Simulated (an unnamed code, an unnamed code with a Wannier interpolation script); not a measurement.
## Settings in Wannier-interpolated G0W0: PbI2 (P6_3mc)

How do the Wannier model and the GW settings move the interpolated bands of PbI2 (P6_3mc)?

Method: maximally localised Wannier functions, LDA, plane waves, PAW, in the unnamed code.

**1. The structure**

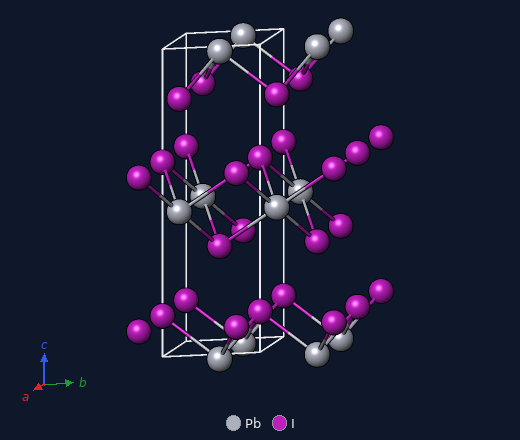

The cell as given, slightly off an axis (lead light grey, iodine pink). 2×2×1 cells are drawn. Bonds to atoms that aren't drawn are left out. Some periodic images of atoms are drawn too.

The cell and positions come from the Crystallography Open Database and are kept as given unless a step says otherwise. This is not the form that PbI2 usually takes at ambient conditions. Spin-orbit coupling is left out unless a step names it. The default PAW set here is soft_2. Its files were made with PBE.

**2. Wannier model on 12×12×4**

Localised functions give a small Hamiltonian that interpolates between mesh points at no cost.

input.yaml reads:

```yaml
crystal:
  lattice:
    - [4.557, 0.0, 0.0]
    - [-2.2785, 3.946477765, 0.0]
    - [0.0, 0.0, 13.958]
  atoms:
    - { symbol: Pb, position: [0.3333333333, 0.6666666667, 0.0] }
    - { symbol: Pb, position: [0.6666666667, 0.3333333333, 0.5] }
    - { symbol: I, position: [0.3333333333, 0.6666666667, 0.367] }
    - { symbol: I, position: [0.6666666667, 0.3333333333, 0.867] }
    - { symbol: I, position: [0.0, 0.0, 0.633] }
    - { symbol: I, position: [0.0, 0.0, 0.133] }
kpoints:
  mp_grid: { grid: [6, 6, 2] }
hamiltonian:
  xc: lda
scf:
  occupations: { method: fixed }
  n_extra_bands: 133
output:
  wannier:
    kmesh: [12, 12, 4]
    projections: [{ species: I, l: p, shell: 5 }, { species: Pb, l: p, shell: 6 }]
    minimise: true
    write_hr: true
    seedname: w
    conv_tol: 1.0e-07
    max_iter: 4000
    disentanglement:
      window: [1.37, 10.99]
      frozen_window: [1.37, 7.99]
      conv_tol: 1.0e-08
```

Command:

```console
$ dft run input.yaml --threads 3 --pin off --max-ram 92160MiB --backend cuda --events-out ev --progress --plain --runs-dir out --devices 1 --max-vram 13GiB  # rebuilt from the run's record
```

Numbers of over 12 decimals in the logs are rounded to 6 here.

What it wrote:

```text
scf.n_extra_bands = 133 over 48 filled bands (N_el = 96.0): the run solves 181 bands
GPUs: using 1 of 1 available (devices: 1).
Engine: dft, x86_64-unknown-linux-gnu
Pseudopotentials: kind: paw
Pseudopotential: Pb, paw, valence charge 14, recommended cutoff 420 eV (normal), Pb.paw
Pseudopotential: I, paw, valence charge 17, recommended cutoff 420 eV (normal), I.paw
Functional definition: SPW92
  exchange = slater_x
  correlation = pw_c
device memory: the entry about to start is reckoned to put 5.5 GiB on a device that reports 43.7 GiB free (of which the cap on the GPU budget leaves the run 13.0 GiB)
GPU FFT provider: cuFFT
GPU libraries: cuBLAS 13.8.2, cuFFT 12.4.0, cuSOLVER 12.3.4
Crystal: 6 atoms, lattice volume = 251.022 Å³
Basis set: ecut = 420 eV, 4937 PW (Γ)
Bands: 181, of which v1, the nominal top of the filled ones, is band 48 counted from 1 (47 counted from 0)
Symmetry: 12 space group operations
Space group: P63mc (ITA 186), of the structure as read, at distance tolerance 6.3e-5 Å
k-points: 14 of 72
Non-local potential: Pb, projectors of the file, l = 0: 2, l = 1: 2, l = 2: 2, l = 3: 2
Non-local potential: I, projectors of the file, l = 0: 2, l = 1: 2, l = 2: 2, l = 3: 2
PAW form: soft (Blöchl's): semilocal exchange-correlation on the pseudo side does not see the compensation charge
PAW frozen core: Pb, regenerated for the run's functional, and the local potential with it (the file was generated under x = pbe(κ = 0.804, μ = 0.219515), c = pbe(β = 0.066725))
PAW frozen core: I, regenerated for the run's functional, and the local potential with it (the file was generated under x = pbe(κ = 0.804, μ = 0.219515), c = pbe(β = 0.066725))
PAW one-centre angular grid: Pb, 590 points (default); XC on 64 Gauss nodes
PAW one-centre angular grid: I, 590 points (default); XC on 64 Gauss nodes
Initial density: superposition of atomic densities (neutral atoms: chi_scale 0, normalization atom), corrected by the library's trained network
Initial wavefunctions: pseudopotential atomic-orbital guess
GPU buffer pool allocated for 98304 grid points (all kernels)
GPU transforms: local potential and band sums: pruned to the plane-wave sphere, on 30×32×96
Functional: x = slater, c = lda
SCF iter   1: F=—  HF=-52631.617967 eV  |F-HF|=—  |Δ(HF+E_count)|=         —  Δρ=3.93e-3  dr2=2.52e-2  ethr=1.77e-3  ⟨swp⟩=5.0  Hψ=8603  notcnv=0  defer=1831
preconditioner: auto → Resta (q_TF=auto, 2.324 Å⁻¹)  ε∞=1.4  [insulator: Δε(μ)=1.998 eV  Ē_g=28.858 eV  n_scr=52 (ndim 8)  ℏωp=17.5 eV  f_vac=0.120  ε∞_Penn≈1.4]
SCF iter   2: F=—  HF=-52631.607160 eV  |F-HF|=—  |Δ(HF+E_count)|=   1.08e-2  Δρ=2.01e-3  dr2=4.95e-3  ethr=2.62e-5  ⟨swp⟩=2.4  Hψ=3288  notcnv=0  defer=1833
SCF iter   3: F=—  HF=-52631.607210 eV  |F-HF|=—  |Δ(HF+E_count)|=   5.00e-5  Δρ=4.04e-4  dr2=6.85e-4  ethr=5.16e-6  ⟨swp⟩=2.0  Hψ=1183  notcnv=0  defer=1833
SCF iter   4: F=—  HF=-52631.607317 eV  |F-HF|=—  |Δ(HF+E_count)|=   1.08e-4  Δρ=1.31e-4  dr2=1.05e-4  ethr=7.14e-7  ⟨swp⟩=2.0  Hψ=1461  notcnv=0  defer=1833
SCF iter   5: F=—  HF=-52631.606450 eV  |F-HF|=—  |Δ(HF+E_count)|=   8.67e-4  Δρ=5.83e-5  dr2=1.52e-5  ethr=1.10e-7  ⟨swp⟩=2.5  Hψ=1198  notcnv=0  defer=1833
SCF iter   6: F=—  HF=-52631.606972 eV  |F-HF|=—  |Δ(HF+E_count)|=   5.21e-4  Δρ=2.43e-5  dr2=2.96e-6  ethr=1.58e-8  ⟨swp⟩=2.7  Hψ=1167  notcnv=0  defer=1824
SCF iter   7: F=—  HF=-52631.606971 eV  |F-HF|=—  |Δ(HF+E_count)|=   4.77e-7  Δρ=5.84e-6  dr2=2.92e-7  ethr=3.08e-9  ⟨swp⟩=2.5  Hψ=1210  notcnv=0  defer=1822
SCF iter   8: F=-52631.606971 eV  HF=-52631.606971 eV  |F-HF|=2.81e-8  |Δ(HF+E_count)|=   6.47e-8  Δρ=2.50e-6  dr2=3.41e-8  ethr=1.04e-10  ⟨swp⟩=18.0  Hψ=25874  notcnv=0
SCF 1 converged in 8 iterations: F = -52631.606971 eV  dr2 = 3.41e-8
[...]
device memory: the entry about to start is reckoned to put 6.5 GiB (of the 6.7 GiB reckoned in all, the device holds 0.2 GiB already) on a device that reports 41.0 GiB free (of which the cap on the GPU budget leaves the run 12.8 GiB)
NSCF: frozen V_eff on 14 k-points
[...]
device memory: the entry about to start is reckoned to put 5.3 GiB on a device that reports 39.9 GiB free (of which the cap on the GPU budget leaves the run 13.0 GiB)
NSCF: frozen V_eff on 60 k-points
the Wannier pass solved 60 of the 576 points of its mesh, and has the states at the others by symmetry: states obtained by the crystal's operations at points that were solved too leave a residual of 4.59e-13 eV (read by the count's bands and the next), within 4.76e-6 eV
SCF converged after 8 iterations
Free energy (F): -52631.606971 eV
Harris-Foulkes:  -52631.606971 eV  (|F-HF|=2.81e-8)
Internal energy: -52631.606971 eV  (E = F + TS)
E sigma→0 (E₀):  -52631.606971 eV
Fermi energy:    4.856319 eV
--- Per-component energies (eV) ---
  E_band       = -1769.572298
  E_kinetic    = 1332.462883
  E_local      = -11014.989737  (includes V_loc(G=0)·N_el)
  E_nonlocal   = 363.956003
  E_hartree    = 5335.242590
  E_xc         = -947.654732
  E_vxc        = -781.472818  (∫ρ·V_xc dr)
  E_paw        = -38837.952484  (= ΣΔE_a)
  E_vpaw       = -2340.006014  (= ΣTr[D̂ρ^β])
  E_aug_tail   = 0.000309  (compensation charges beyond the density's cutoff)
  E_ewald      = -8865.641237
  E_core_change = 2.969433  (= ΣΔE_core)
  E_smearing   = -0.000000  (= −TS)
  E_closure    = 0.000000  (closes the sum)
  Σ components = -52631.606971   (vs F -52631.606971, Δ=0.00e0)
--- Band table (eV; the first three rows and the last of 14) ---
  k-point 0: bands = [... 44 lower, 4.1120, 4.1156, 4.1156, 4.8563, 6.8877, 7.1381, 7.9427, 7.9427, ... 129 higher]
  k-point 1: bands = [... 44 lower, 4.0475, 4.0475, 4.5634, 4.5634, 7.0138, 7.0138, 7.9916, 7.9916, ... 129 higher]
  k-point 2: bands = [... 44 lower, 4.1730, 4.2325, 4.5185, 4.6826, 7.3646, 7.6644, 8.0634, 8.1708, ... 129 higher]
  k-point 13: bands = [... 44 lower, 3.6816, 3.6816, 4.4486, 4.4486, 8.4663, 8.4663, 8.5255, 8.5255, ... 129 higher]
Wannier search: line search 1 of at most 4000: gauge-dependent spread (as the search counts it) 0.6710849 Å², largest recent change 5.8e-1 Å² and fall left 6.5e-5 Å² against conv_tol 1.0e-7 Å², 0 stops escaped
```

The job ended after 48 s (1 × NVIDIA H100 80GB HBM3 (shared by 6 runs) with 3 threads of AMD EPYC 7R13 (Zen 3), shared host; peak memory 3.3 GiB; 58 s of CPU time).

This step gave:

| Quantity | Value |
| --- | --- |
| gauge-invariant spread | 53.31 Å² |
| diagonal spread | 0.06472 Å² |
| off-diagonal spread | 0.5695 Å² |
| total spread | 53.95 Å² |
| least projectability | 0.6398 |
| localisation steps | 34 |
| disentanglement steps | 79 |
| r.m.s. interpolation error | 3.50e-5 eV |
| r.m.s. error near the gap | 3.52e-5 eV |

Near the gap the model misses directly solved bands by 0.0 meV r.m.s. and by 0 meV at most in the window tested. This tests the starting bands, not the corrections carried with them.

**3. Wannier model on 6×6×2**

Edit input.yaml of step 2 so:

```diff
@@ -21,3 +21,3 @@
   wannier:
-    kmesh: [12, 12, 4]
+    kmesh: [6, 6, 2]
     projections: [{ species: I, l: p, shell: 5 }, { species: Pb, l: p, shell: 6 }]
```

What it wrote:

```text
[...]
GPUs: using 1 of 1 available (devices: 1).
[...]
GPU FFT provider: cuFFT
GPU libraries: cuBLAS 13.8.2, cuFFT 12.4.0, cuSOLVER 12.3.4
Crystal: 6 atoms, lattice volume = 251.022 Å³
Basis set: ecut = 420 eV, 4937 PW (Γ)
Bands: 181, of which v1, the nominal top of the filled ones, is band 48 counted from 1 (47 counted from 0)
Symmetry: 12 space group operations
[...]
k-points: 14 of 72
[...]
GPU buffer pool allocated for 98304 grid points (all kernels)
[...]
SCF iter   1: F=—  HF=-52631.617967 eV  |F-HF|=—  |Δ(HF+E_count)|=         —  Δρ=3.93e-3  dr2=2.52e-2  ethr=1.77e-3  ⟨swp⟩=5.0  Hψ=8603  notcnv=0  defer=1831
[...]
SCF iter   8: F=-52631.606971 eV  HF=-52631.606971 eV  |F-HF|=2.81e-8  |Δ(HF+E_count)|=   6.47e-8  Δρ=2.50e-6  dr2=3.41e-8  ethr=1.04e-10  ⟨swp⟩=18.0  Hψ=25874  notcnv=0
SCF 1 converged in 8 iterations: F = -52631.606971 eV  dr2 = 3.41e-8
[...]
NSCF: frozen V_eff on 14 k-points
[...]
SCF converged after 8 iterations
Free energy (F): -52631.606971 eV
[...]
Internal energy: -52631.606971 eV  (E = F + TS)
E sigma→0 (E₀):  -52631.606971 eV
Fermi energy:    4.856319 eV
[...]
--- Band table (eV; the first three rows and the last of 14) ---
  k-point 0: bands = [... 44 lower, 4.1120, 4.1156, 4.1156, 4.8563, 6.8877, 7.1381, 7.9427, 7.9427, ... 129 higher]
  k-point 1: bands = [... 44 lower, 4.0475, 4.0475, 4.5634, 4.5634, 7.0138, 7.0138, 7.9916, 7.9916, ... 129 higher]
  k-point 2: bands = [... 44 lower, 4.1730, 4.2325, 4.5185, 4.6826, 7.3646, 7.6644, 8.0634, 8.1708, ... 129 higher]
  k-point 13: bands = [... 44 lower, 3.6816, 3.6816, 4.4486, 4.4486, 8.4663, 8.4663, 8.5255, 8.5255, ... 129 higher]
[...]
```

It took 12 s on 1 × NVIDIA H100 80GB HBM3 (shared by 6 runs) with 3 threads; peak memory 1.3 GiB; 20 s of CPU time.

Numbers from this step:

| Quantity | Value |
| --- | --- |
| gauge-invariant spread | 50.59 Å² |
| diagonal spread | 0.06389 Å² |
| off-diagonal spread | 0.9014 Å² |
| total spread | 51.56 Å² |
| least projectability | 0.6453 |
| localisation steps | 31 |
| disentanglement steps | 30 |
| r.m.s. interpolation error | 0.003210 eV |
| r.m.s. error near the gap | 0.003422 eV |

Near the gap the model misses directly solved bands by 3.4 meV r.m.s. and by 18 meV at most in the window tested. This tests the starting bands, not the corrections carried with them.

Frozen up to 3.13 eV; above it the model need not follow the bands. Electronic bands along the path, in eV, zero at the valence-band top; v1 is the highest filled band, c1 the lowest empty one:

```csv
point,v4,v3,v2,v1,c1,c2,c3,c4
Γ,-0.74,-0.74,-0.74,0.00,2.03,2.28,3.09,3.09
M,-1.05,-0.90,-0.77,-0.68,2.70,3.14,3.57,3.87
K,-1.38,-0.77,-0.27,-0.27,3.19,3.51,3.51,4.17
Γ,-0.74,-0.74,-0.74,0.00,2.03,2.28,3.09,3.09
A,-0.81,-0.81,-0.29,-0.29,2.16,2.16,3.14,3.14
L,-0.95,-0.95,-0.58,-0.58,2.85,2.85,3.79,3.79
H,-1.17,-1.17,-0.41,-0.41,3.61,3.61,3.67,3.67
A,-0.81,-0.81,-0.29,-0.29,2.16,2.16,3.14,3.14
jump to L,-0.95,-0.95,-0.58,-0.58,2.85,2.85,3.79,3.79
M,-1.05,-0.90,-0.77,-0.68,2.70,3.14,3.57,3.87
jump to H,-1.17,-1.17,-0.41,-0.41,3.61,3.61,3.67,3.67
K,-1.38,-0.77,-0.27,-0.27,3.19,3.51,3.51,4.17
```

The same for Kohn-Sham, solved directly:

```csv
point,v4,v3,v2,v1,c1,c2,c3,c4
Γ,-0.74,-0.74,-0.74,0.00,2.03,2.28,3.09,3.09
M,-1.05,-0.90,-0.77,-0.68,2.70,3.14,3.57,3.87
K,-1.38,-0.77,-0.27,-0.27,3.19,3.51,3.51,4.17
Γ,-0.74,-0.74,-0.74,0.00,2.03,2.28,3.09,3.09
A,-0.81,-0.81,-0.29,-0.29,2.16,2.16,3.14,3.14
L,-0.95,-0.95,-0.58,-0.58,2.85,2.85,3.79,3.79
H,-1.17,-1.17,-0.41,-0.41,3.61,3.61,3.67,3.67
A,-0.81,-0.81,-0.29,-0.29,2.16,2.16,3.14,3.14
L,-0.95,-0.95,-0.58,-0.58,2.85,2.85,3.79,3.79
M,-1.05,-0.90,-0.77,-0.68,2.70,3.14,3.57,3.87
H,-1.17,-1.17,-0.41,-0.41,3.61,3.61,3.67,3.67
K,-1.38,-0.77,-0.27,-0.27,3.19,3.51,3.51,4.17
```

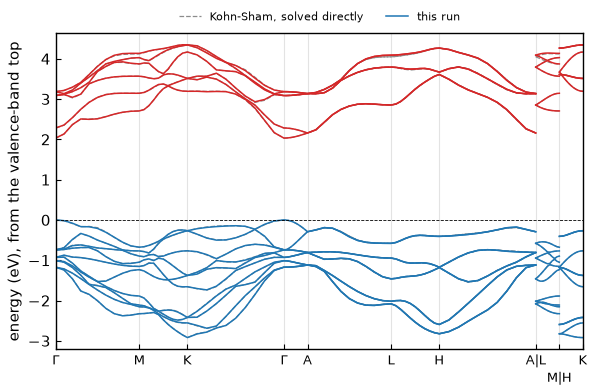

Electronic bands along the path; lines of filled and empty bands in two colours; dashed: Kohn-Sham, solved directly.

**4. A faulty Wannier input**

Edit input.yaml of step 3 so:

```diff
@@ -22,3 +22,3 @@
     kmesh: [6, 6, 2]
-    projections: [{ species: I, l: p, shell: 5 }, { species: Pb, l: p, shell: 6 }]
+    projections: [{ species: Pb, l: p, shell: 6 }]
     minimise: true
```

What it wrote:

```text
scf.n_extra_bands = 133 over 48 filled bands (N_el = 96.0): the run solves 181 bands
GPUs: using 1 of 1 available (devices: 1).
Engine: dft, x86_64-unknown-linux-gnu
Pseudopotentials: kind: paw
Pseudopotential: Pb, paw, valence charge 14, recommended cutoff 420 eV (normal), Pb.paw
Pseudopotential: I, paw, valence charge 17, recommended cutoff 420 eV (normal), I.paw
Functional definition: SPW92
  exchange = slater_x
  correlation = pw_c
device memory: the entry about to start is reckoned to put 5.5 GiB on a device that reports 23.0 GiB free (of which the cap on the GPU budget leaves the run 13.0 GiB)
GPU FFT provider: cuFFT
GPU libraries: cuBLAS 13.8.2, cuFFT 12.4.0, cuSOLVER 12.3.4
Crystal: 6 atoms, lattice volume = 251.022 Å³
Basis set: ecut = 420 eV, 4937 PW (Γ)
Bands: 181, of which v1, the nominal top of the filled ones, is band 48 counted from 1 (47 counted from 0)
Symmetry: 12 space group operations
Space group: P63mc (ITA 186), of the structure as read, at distance tolerance 6.3e-5 Å
k-points: 14 of 72
Non-local potential: Pb, projectors of the file, l = 0: 2, l = 1: 2, l = 2: 2, l = 3: 2
Non-local potential: I, projectors of the file, l = 0: 2, l = 1: 2, l = 2: 2, l = 3: 2
PAW form: soft (Blöchl's): semilocal exchange-correlation on the pseudo side does not see the compensation charge
PAW frozen core: Pb, regenerated for the run's functional, and the local potential with it (the file was generated under x = pbe(κ = 0.804, μ = 0.219515), c = pbe(β = 0.066725))
[...]
NSCF: frozen V_eff on 17 k-points
the Wannier pass solved 17 of the 72 points of its mesh, and has the states at the others by symmetry: states obtained by the crystal's operations at points that were solved too leave a residual of 5.24e-13 eV (read by the count's bands and the next), within 6.67e-6 eV
SCF converged after 8 iterations
Free energy (F): -52631.606971 eV
Harris-Foulkes:  -52631.606971 eV  (|F-HF|=2.81e-8)
Internal energy: -52631.606971 eV  (E = F + TS)
E sigma→0 (E₀):  -52631.606971 eV
Fermi energy:    4.856319 eV
--- Per-component energies (eV) ---
  E_band       = -1769.572298
  E_kinetic    = 1332.462883
  E_local      = -11014.989737  (includes V_loc(G=0)·N_el)
  E_nonlocal   = 363.956003
  E_hartree    = 5335.242590
  E_xc         = -947.654732
  E_vxc        = -781.472818  (∫ρ·V_xc dr)
  E_paw        = -38837.952484  (= ΣΔE_a)
  E_vpaw       = -2340.006014  (= ΣTr[D̂ρ^β])
  E_aug_tail   = 0.000309  (compensation charges beyond the density's cutoff)
  E_ewald      = -8865.641237
  E_core_change = 2.969433  (= ΣΔE_core)
  E_smearing   = -0.000000  (= −TS)
  E_closure    = 0.000000  (closes the sum)
  Σ components = -52631.606971   (vs F -52631.606971, Δ=0.00e0)
--- Band table (eV; the first three rows and the last of 14) ---
  k-point 0: bands = [... 44 lower, 4.1120, 4.1156, 4.1156, 4.8563, 6.8877, 7.1381, 7.9427, 7.9427, ... 129 higher]
  k-point 1: bands = [... 44 lower, 4.0475, 4.0475, 4.5634, 4.5634, 7.0138, 7.0138, 7.9916, 7.9916, ... 129 higher]
  k-point 2: bands = [... 44 lower, 4.1730, 4.2325, 4.5185, 4.6826, 7.3646, 7.6644, 8.0634, 8.1708, ... 129 higher]
  k-point 13: bands = [... 44 lower, 3.6816, 3.6816, 4.4486, 4.4486, 8.4663, 8.4663, 8.5255, 8.5255, ... 129 higher]
WARN: one of the run's output files is refused, and neither it nor the files that depend on it are written in full: <dir> frozen window holds 16 > num_wann = 6 bands at ik = 0 (ik counts from 0, the k-points of the .win, .mmn and .eig files from 1)
```

The job ended after 9.9 s (1 × NVIDIA H100 80GB HBM3 (shared by 6 runs) with 3 threads; peak memory 1.3 GiB).

The run ended with an error after its SCF cycle had converged; no result of it is taken.

The fault put into this input: trial orbitals that do not span the target bands.

(Part 1 of 2 ends here.)

[Paths, hosts, dates, memory and timing lines, banners, echoed tables and standing remarks are left out of the program output.]

[Logs are printed without paths, hosts, clocks, repeated set-up lines and the standing remarks that a program may print on its own settings, such as how far it seeks lower states.]

[Runs of the session that timed out or met a known fault of the program may be left out.]

[Hosts, paths, dates, database ids (printed as entryN), source tags and the programs' standing remarks are cut or masked in the printed files.]
